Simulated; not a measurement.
**SiO2: density, localisation and related maps**

The calculation's input:

```
crystal:
  lattice:
    - [4.1551517022, 0.0, 0.0]
    - [0.0, 4.0583366675, 0.0]
    - [0.0, 0.0, 2.6613102772]
  atoms:
    - { symbol: Si, position: [0.5, 0.5, 0.5] }
    - { symbol: Si, position: [0.0, 0.0, 0.0] }
    - { symbol: O, position: [0.7233211713, 0.6655294275, 0.0] }
    - { symbol: O, position: [0.2233211713, 0.8344705725, 0.5] }
    - { symbol: O, position: [0.2766788287, 0.3344705725, 0.0] }
    - { symbol: O, position: [0.7766788287, 0.1655294275, 0.5] }
basis:
  ecutwfc: 520.0
kpoints:
  mp_grid: { grid: [6, 6, 8] }
hamiltonian:
  xc: lda
  pseudopotentials: { kind: paw, paw: { folder: soft_1 } }
scf:
  occupations: { method: gaussian, width: 0.05 }
output:
  forces: true
  stress: true
  eigenvalues: true
  write_density: true
  write_potential: true
  elf: true
  volumetric_format: npy
```

Run with:

```sh
dft run input.yaml --threads 2 --pin off --max-ram 4096MiB --backend cpu --events-out ev --progress --plain --runs-dir out
```

Below, planes, directions and counts refer to the conventional cell (a = 4.06 Å, b = 4.16 Å, c = 2.66 Å, α = 90.00°, β = 90.00°, γ = 90.00°).

Space group Pnnm; a point of a scan over the structure, not its minimum; a structure from a database of computed crystals, not necessarily the ambient phase; changed on purpose from its base cell (mode 4 frozen in at +0.170 Å, normal strain along y -0.0233); not relaxed (largest force 0.6 eV/Å); computed pressure about 5 GPa in this cell; PAW files of the earlier set (soft_1).

Theory: DFT LDA, scalar-relativistic, plane waves, PAW.

In a PAW calculation such maps are meaningful between the atoms, not at the nuclei.

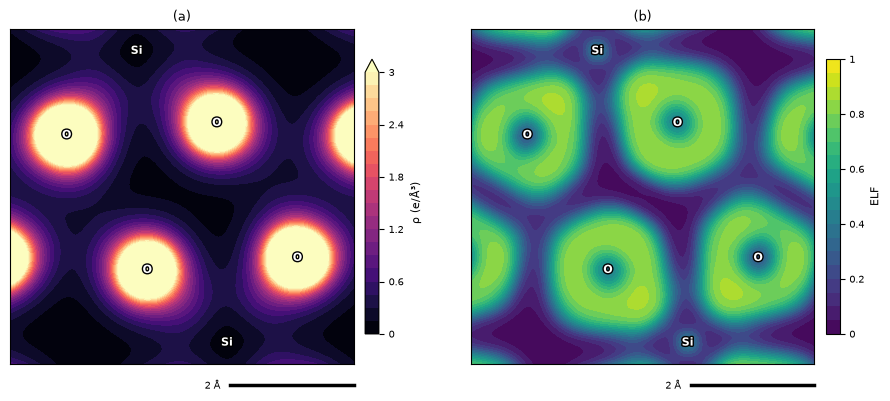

Figure 1. (a) valence charge density (pseudo); (b) ELF on the (111) plane of the conventional cell.

**Describe what can be read from this map.**

- The section cuts through Si and O sites.
- Si–O (1.76 Å): ρ at the midpoint is about 0.96 e/Å³; the ELF peaks at about 0.85 between the atoms.
- Between the atoms the lowest density in this plane is 0.05 e/Å³.

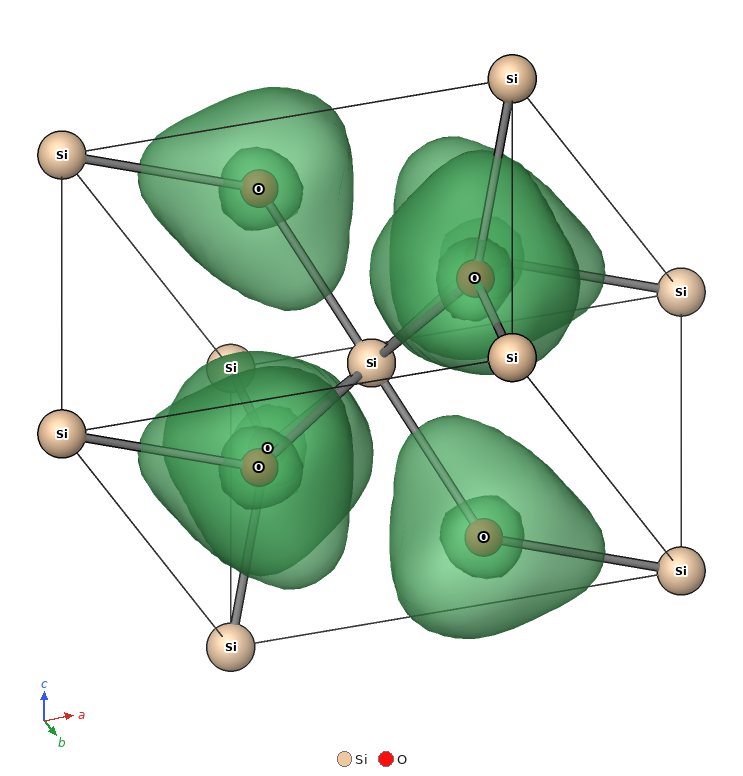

Figure 2. Isosurface of the electron localisation function at 0.65 (green), seen at an oblique angle. Only the valence region is drawn (cores and ρ < 0.01 e/Å³ removed). Sticks mark near contacts.

**Identify the bonds, lone pairs and shells in this picture.**

At this value the surface marks out four regions on O in which the atom's valence shell and bonds are merged, counted in one cell of 6 atoms. Regions shared between cells count once.

**Does the calculation make it a metal, or give it a gap?**

It is gapped, with a Kohn–Sham gap of 6.2 eV on the k-point mesh, an upper bound to the gap of this method.

Cost: the LDA single point behind this (6 atoms in its input) took 7.4 s (wall time) on 2 threads of Arm Neoverse N1, with a peak memory of 0.35 GiB. The host was shared with other jobs. The program was a development build.
